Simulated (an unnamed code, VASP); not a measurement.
# MnSe: VASP beside the unnamed code

Aim: how closely do two programs agree when they are given the same cell, functional and k mesh?

Main program and level: unnamed code; plane waves, with VASP 6.6.1 beside it; single point at LDA, DFT+U.

The database entry behind the starting cell differs from later determinations by our own check (about 0.4 % short), so it need not match the best structure at ambient conditions.

## 1. The structure

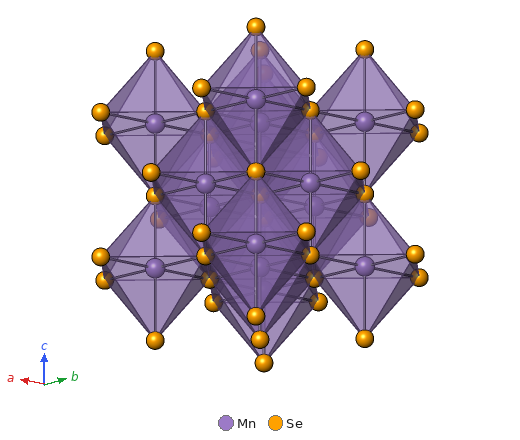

Start, viewed from a free direction; manganese light purple, selenium orange. This picture shows the conventional cell, with its axes. Some periodic images of atoms are drawn too.

## 2. The unnamed code: single point, LDA, DFT+U

The unnamed code runs on its default PAW (the set named soft_2) files.

With cell and atoms fixed, the geometry can't cause a difference; cores, projectors, grids and the points listed under the comparison can.

input.yaml reads:

```yaml
crystal:
  lattice:
    - [0.0, 2.72, 2.72]
    - [2.72, 0.0, 2.72]
    - [2.72, 2.72, 0.0]
  atoms:
    - { symbol: Mn, position: [0.0, 0.0, 0.0], spin: 4.0 }
    - { symbol: Se, position: [0.5, 0.5, 0.5] }
hamiltonian:
  xc: lda
  pseudopotentials: { kind: paw }
  hubbard: { sites: [{ species: Mn, l: d, u_eff: 4.0 }] }
magnetization:
  spin_polarized: true
kpoints:
  mp_grid: { grid: [7, 7, 7] }
scf:
  occupations: { method: fermi_dirac, width: 0.05 }
  n_extra_bands: 8
output:
  forces: true
  stress: true
  eigenvalues: true
```

Started as:

```
$ dft run input.yaml --threads 2 --pin off --max-ram 4608MiB --backend cpu --events-out ev --progress --plain --runs-dir out
```

Numbers of over 12 decimals in the logs are rounded to 6 here.

Output:

```text
Mn: projections on atomic orbitals take those of the free atom [Ne] 3s2 3p6 3d5 4s2, of charge +0.00 (hamiltonian.pseudopotentials.projection_atoms); the dataset's partial waves leave at most 9.0e-7 of an orbital's norm unspanned inside its sphere
Se: projections on atomic orbitals take those of the free atom [Ar] 3d10 4s2 4p4, of charge +0.00 (hamiltonian.pseudopotentials.projection_atoms); the dataset's partial waves leave at most 2.3e-6 of an orbital's norm unspanned inside its sphere
scf.n_extra_bands = 8 over 16 filled bands (N_el = 31.0): the run solves 24 bands
Engine: dft, aarch64-unknown-linux-gnu
Pseudopotentials: kind: paw
Pseudopotential: Mn, paw, valence charge 15, recommended cutoff 420 eV (normal), Mn.paw
Pseudopotential: Se, paw, valence charge 16, recommended cutoff 420 eV (normal), Se.paw
Functional definition: SPW92
  exchange = slater_x
  correlation = pw_c
Crystal: 2 atoms, lattice volume = 40.247 Å³
Basis set: ecut = 420 eV, 749 PW (Γ)
Bands: 24, of which v1, the nominal top of the filled ones, is band 16 counted from 1 (15 counted from 0)
Symmetry: 48 space group operations
Space group: Fm-3m (ITA 225), of the structure as read, at distance tolerance 3.4e-5 Å
Magnetic group: BNS 225.116 (UNI 1618), of the structure as read, at distance tolerance 3.4e-5 Å
k-points: 20 of 343
Non-local potential: Mn, projectors of the file, l = 0: 3, l = 1: 2, l = 2: 3, l = 3: 1
Non-local potential: Se, projectors of the file, l = 0: 2, l = 1: 2, l = 2: 3, l = 3: 1
PAW form: soft (Blöchl's): semilocal exchange-correlation on the pseudo side does not see the compensation charge
PAW frozen core: Mn, regenerated for the run's functional, and the local potential with it (the file was generated under x = pbe(κ = 0.804, μ = 0.219515), c = pbe(β = 0.066725))
PAW frozen core: Se, regenerated for the run's functional, and the local potential with it (the file was generated under x = pbe(κ = 0.804, μ = 0.219515), c = pbe(β = 0.066725))
PAW one-centre angular grid: Mn, 590 points (default); XC on 64 Gauss nodes
PAW one-centre angular grid: Se, 590 points (default); XC on 64 Gauss nodes
Initial density: superposition of atomic densities (chi_scale 0.1, normalization cell, long waves kept (reshape's long-wave potential 0.00 eV rms))
Starting moments: Σ|m| = 4 μB on 1 of 2 sites
Initial wavefunctions: pseudopotential atomic-orbital guess
Functional: x = slater, c = lda
SCF iter   1: F=—  HF=-9225.699539 eV  |F-HF|=—  |Δ(HF+E_count)|=         —  Δρ=1.28e-1 (↑9.81e-2 ↓1.28e-1)  dr2=2.33e1  dr2_m=1.21e-1  M=3.519 μB ∫|m|=3.523 μB  β_m=0.30  ethr=3.10e-3  ⟨swp⟩=5.0  Hψ=4042  notcnv=0
preconditioner: auto → Kerker (q_TF=auto, 2.612 Å⁻¹)  [metal: Δε(μ)=0.017 eV  Ē_g=11.956 eV  σ=0.050 eV  W_gap=0.08  n_scr=14 (ndim 8)  ℏωp=21.1 eV  f_vac=0.000  D(μ)=4.50/eV (n_scr^D=58)]
spin=Collinear: Kerker preconditioning applied to the charge; magnetization (m = ρ↑ − ρ↓) channel mixes plain (no charge-response kernel on spin).
SCF iter   2: F=—  HF=-9223.291720 eV  |F-HF|=—  |Δ(HF+E_count)|=    2.41e0  Δρ=4.63e-2 (↑4.63e-2 ↓4.59e-2)  dr2=2.61e-1  dr2_m=6.92e-1  M=4.876 μB ∫|m|=4.882 μB  β_m=1.00  ethr=3.10e-3  ⟨swp⟩=3.2  Hψ=2417  notcnv=0  defer=61
SCF iter   3: F=—  HF=-9223.235897 eV  |F-HF|=—  |Δ(HF+E_count)|=   5.58e-2  Δρ=1.39e-2 (↑1.39e-2 ↓1.27e-2)  dr2=1.24e-1  dr2_m=1.22e-2  M=4.982 μB ∫|m|=4.988 μB  β_m=1.00  ethr=8.43e-4  ⟨swp⟩=2.6  Hψ=1934  notcnv=0  defer=60
SCF iter   4: F=—  HF=-9223.429502 eV  |F-HF|=—  |Δ(HF+E_count)|=   1.94e-1  Δρ=7.42e-3 (↑7.42e-3 ↓2.71e-3)  dr2=1.82e-2  dr2_m=5.64e-3  M=4.998 μB ∫|m|=5.004 μB  β_m=0.30  ethr=4.00e-4  ⟨swp⟩=2.9  Hψ=2116  notcnv=0  defer=60
Mixer restart at iter 4: flushing history
spin-set hold released at iteration 4 (site moments contracting): the magnetisation degrees of freedom join the quasi-Newton model from the next iteration; the mixer history was flushed
SCF iter   5: F=—  HF=-9223.540409 eV  |F-HF|=—  |Δ(HF+E_count)|=   1.11e-1  Δρ=3.52e-3 (↑3.40e-3 ↓3.52e-3)  dr2=4.98e-3  dr2_m=2.92e-3  M=5.000 μB ∫|m|=5.005 μB  β_m=0.60  ethr=5.86e-5  ⟨swp⟩=2.8  Hψ=1708  notcnv=0  defer=64
SCF iter   6: F=—  HF=-9223.663419 eV  |F-HF|=—  |Δ(HF+E_count)|=   1.23e-1  Δρ=2.86e-3 (↑2.86e-3 ↓1.44e-3)  dr2=1.38e-3  dr2_m=1.36e-3  M=5.000 μB ∫|m|=5.004 μB  β_m=0.61  ethr=1.61e-5  ⟨swp⟩=2.1  Hψ=1797  notcnv=0  defer=64
SCF iter   7: F=—  HF=-9223.664206 eV  |F-HF|=—  |Δ(HF+E_count)|=   7.87e-4  Δρ=7.41e-4 (↑7.41e-4 ↓6.89e-4)  dr2=3.33e-4  dr2_m=1.25e-4  M=5.000 μB ∫|m|=5.004 μB  β_m=0.80  ethr=4.44e-6  ⟨swp⟩=2.0  Hψ=1895  notcnv=0  defer=64
SCF iter   8: F=—  HF=-9223.664300 eV  |F-HF|=—  |Δ(HF+E_count)|=   9.42e-5  Δρ=1.25e-4 (↑1.25e-4 ↓1.22e-4)  dr2=2.54e-5  dr2_m=5.32e-8  M=5.000 μB ∫|m|=5.004 μB  β_m=0.90  ethr=1.08e-6  ⟨swp⟩=1.6  Hψ=1053  notcnv=0  defer=64
SCF iter   9: F=—  HF=-9223.664304 eV  |F-HF|=—  |Δ(HF+E_count)|=   3.66e-6  Δρ=3.58e-5 (↑3.58e-5 ↓3.40e-5)  dr2=9.98e-7  dr2_m=2.61e-7  M=5.000 μB ∫|m|=5.004 μB  β_m=0.95  ethr=8.19e-8  ⟨swp⟩=1.9  Hψ=1022  notcnv=0  defer=64
SCF iter  10: F=—  HF=-9223.664304 eV  |F-HF|=—  |Δ(HF+E_count)|=   2.56e-7  Δρ=1.64e-5 (↑1.64e-5 ↓1.16e-5)  dr2=2.04e-7  dr2_m=4.43e-9  M=5.000 μB ∫|m|=5.004 μB  β_m=0.98  ethr=3.22e-9  ⟨swp⟩=2.5  Hψ=1468  notcnv=0  defer=64
SCF iter  11: F=-9223.664304 eV  HF=-9223.664304 eV  |F-HF|=7.95e-8  |Δ(HF+E_count)|=   1.97e-8  Δρ=5.98e-6 (↑5.98e-6 ↓3.46e-6)  dr2=2.65e-8  dr2_m=3.24e-9  M=5.000 μB ∫|m|=5.004 μB  ethr=3.23e-10  ⟨swp⟩=9.8  Hψ=4627  notcnv=0
SCF 1 converged in 11 iterations: F = -9223.664304 eV  dr2 = 2.65e-8
  greatest PAW one-centre occupation: 1.004 electrons in one spin orbital (limit 2), on the Mn atom at site 0 (counted from 0), in its partial waves of l = 1
SCF converged after 11 iterations
Magnetization: 5.0000 μB (18.0000 up, 13.0000 down)
Absolute magnetization: 5.0002 μB (∫|ρ↑−ρ↓|, with the PAW one-centre terms)
Spin contamination: 0.0108 ħ² per cell (⟨S²⟩ above its minimum at these occupations)
Per-site moments (μB) at R_I (Å): [(4.529046, 1.122), (0.104805, 1.122)]
Free energy (F): -9223.664304 eV
Harris-Foulkes:  -9223.664304 eV  (|F-HF|=7.95e-8)
Internal energy: -9223.663878 eV  (E = F + TS)
E sigma→0 (E₀):  -9223.664091 eV
Entropy (-TS):   -0.000427 eV (-0.213 meV/atom)
Fermi energy:    10.971045 eV
--- Per-component energies (eV) ---
  E_band       = -665.733408
  E_kinetic    = 417.643637
  E_local      = -4415.964069  (includes V_loc(G=0)·N_el)
  E_nonlocal   = -332.787038
  E_hartree    = 2004.169477
  E_xc         = -213.581299
  E_vxc        = -240.018116  (∫ρ·V_xc dr)
  E_hubbard    = 0.578299  (on-site DFT+U / exact-exchange correction)
  E_vhub       = -9.391394  (the Hubbard potential's part of the band-sum identity)
  E_paw        = -3075.307494  (= ΣΔE_a)
  E_vpaw       = -93.543168  (= ΣTr[D̂ρ^β])
  E_aug_tail   = -0.000613  (compensation charges beyond the density's cutoff)
  E_ewald      = -3611.016093
  E_core_change = 2.601315  (= ΣΔE_core)
  E_smearing   = -0.000427  (= −TS)
  E_closure    = 0.000000  (closes the sum)
  Σ components = -9223.664304   (vs F -9223.664304, Δ=0.00e0)
--- Forces (eV/Å), atoms counted from 1 ---
  atom   1  Mn    -0.00000000     0.00000000    -0.00000000
  atom   2  Se     0.00000000     0.00000000    -0.00000000
  max |Σ_I F_I| component: 1.07e-29 eV/Å
--- Stress (GPa, compression-positive) ---
       -1.239487       0.000000      -0.000000
       -0.000000      -1.239487       0.000000
       -0.000000       0.000000      -1.239487
  P = ⅓ Tr σ = -1.2395 GPa (-12.395 kbar)
--- Band table (eV; the first three rows and the last of 40) ---
  k-point 0 ↑: bands = [... 12 lower, 4.9940, 5.0878, 5.0878, 9.5550, 9.5550, 9.5550, 11.7548, 19.0815, ... 4 higher]
  k-point 1 ↑: bands = [... 12 lower, 4.9198, 5.0783, 5.0783, 8.1398, 9.7775, 9.7775, 13.1346, 17.6955, ... 4 higher]
  k-point 2 ↑: bands = [... 12 lower, 4.6299, 5.2237, 5.2237, 6.7131, 10.2729, 10.2729, 13.8262, 16.9607, ... 4 higher]
  k-point 19 ↓: bands = [... 12 lower, 7.6507, 12.5366, 12.9448, 13.2080, 13.2595, 13.5021, 15.6977, 17.7350, ... 4 higher]
Occupation matrices written to <dir>
```

Run time: 3.8 s. Hardware: 2 threads of Arm Neoverse N1, shared host; peak memory 0.32 GiB.

The run ends at a pressure of -1.24 GPa.

## 3. VASP: single point, LDA, DFT+U

The same cell, functional (in two slightly different forms), mesh and smearing now go to VASP, with its own data sets and cutoff.

Lines of VASP's logs that name or quote its potential files are left out.

INCAR reads:

```
SYSTEM = MnSe
PREC = Accurate
ENCUT = 400
EDIFF = 1E-06
NELM = 100
ISMEAR = -1
SIGMA = 0.05
LREAL = .FALSE.
ALGO = Normal
GGA = CA
NBANDS = 19
ISPIN = 2
MAGMOM = 4 0
LDAU = .TRUE.
LDAUTYPE = 2
LDAUL = 2 -1
LDAUU = 4 0
LDAUJ = 0 0
LDAUPRINT = 1
LASPH = .TRUE.
LMAXMIX = 4
LORBIT = 11
LWAVE = .FALSE.
LCHARG = .FALSE.
KPAR = 4
ISIF = 2
```

POSCAR reads:

```
MnSe
1.0
    0.0000000000      2.7200000000      2.7200000000
    2.7200000000      0.0000000000      2.7200000000
    2.7200000000      2.7200000000      0.0000000000
Mn Se
1 1
Direct
    0.0000000000      0.0000000000      0.0000000000
    0.5000000000      0.5000000000      0.5000000000
```

KPOINTS reads:

```
Automatic mesh
0
Gamma
7 7 7
0 0 0
```

PAW data sets: Mn_pv and Se (PBE family, release 64).

Started as:

```
$ mpirun -np 4 vasp_std
```

Output:

```text
[banner, memory and clock lines left out]
running    4 mpi-ranks, on    1 nodes
 distrk:  each k-point on    1 cores,    4 groups
 distr:  one band on    1 cores,    1 groups

 POSCAR found type information on POSCAR MnSe
 POSCAR found :  2 types and       2 ions
|                                                                             |
|               ----> ADVICE to this user running VASP <----                  |
|                                                                             |
|     You enforced a specific xc type in the INCAR file but a different       |
|     [... a line on the potential file left out ...]
|     I HOPE YOU KNOW WHAT YOU ARE DOING!                                     |
|                                                                             |

 LDA part: xc-table for (Slater(with rela. corr.)+CA(PZ))
 , standard interpolation
 POSCAR, INCAR and KPOINTS ok, starting setup
 FFT: planning ... GRIDC
 FFT: planning ... GRID_SOFT
 FFT: planning ... GRID
 WAVECAR not read
 entering main loop
       N       E                     dE             d eps       ncg     rms          rms(c)
DAV:   1     0.132557711956E+03    0.13256E+03   -0.89294E+03  1552   0.825E+02
DAV:   2    -0.610467765027E+01   -0.13866E+03   -0.13120E+03  1626   0.253E+02
DAV:   3    -0.122211689910E+02   -0.61165E+01   -0.60600E+01  1766   0.600E+01
DAV:   4    -0.122831520843E+02   -0.61983E-01   -0.61964E-01  1677   0.619E+00
DAV:   5    -0.122839562016E+02   -0.80412E-03   -0.80411E-03  1668   0.719E-01    0.934E+00
DAV:   6    -0.125623527393E+02   -0.27840E+00   -0.66021E+00  1652   0.292E+01    0.112E+01
DAV:   7    -0.128354557882E+02   -0.27310E+00   -0.54820E-01  1610   0.729E+00    0.606E+00
DAV:   8    -0.128535653532E+02   -0.18110E-01   -0.57632E-02  1675   0.211E+00    0.308E+00
DAV:   9    -0.128505417199E+02    0.30236E-02   -0.13665E-02  1656   0.127E+00    0.339E-01
DAV:  10    -0.128507263597E+02   -0.18464E-03   -0.23477E-03  1628   0.554E-01    0.175E-01
DAV:  11    -0.128507414809E+02   -0.15121E-04   -0.18884E-04  1674   0.127E-01    0.580E-02
DAV:  12    -0.128507532077E+02   -0.11727E-04   -0.43756E-05  1630   0.486E-02    0.318E-02
DAV:  13    -0.128507571325E+02   -0.39248E-05   -0.40029E-06  1651   0.176E-02    0.191E-02
DAV:  14    -0.128507586689E+02   -0.15364E-05   -0.15206E-06  1277   0.103E-02    0.432E-03
DAV:  15    -0.128507587413E+02   -0.72378E-07   -0.24735E-07   814   0.331E-03
   1 F= -.12850759E+02 E0= -.12850442E+02  d E =-.632815E-03  mag=     4.9972
```

[end of part 1 of 2]

[Lines on the potential files, build, host, timing and source positions are cut from VASP's logs without a mark.]

[Logs are printed without paths, hosts, clocks, repeated set-up lines and the standing remarks that a program may print on its own settings, such as how far it seeks lower states.]

[Hosts, paths, dates, database ids (printed as entryN), source tags and the programs' standing remarks are cut or masked in the printed files.]
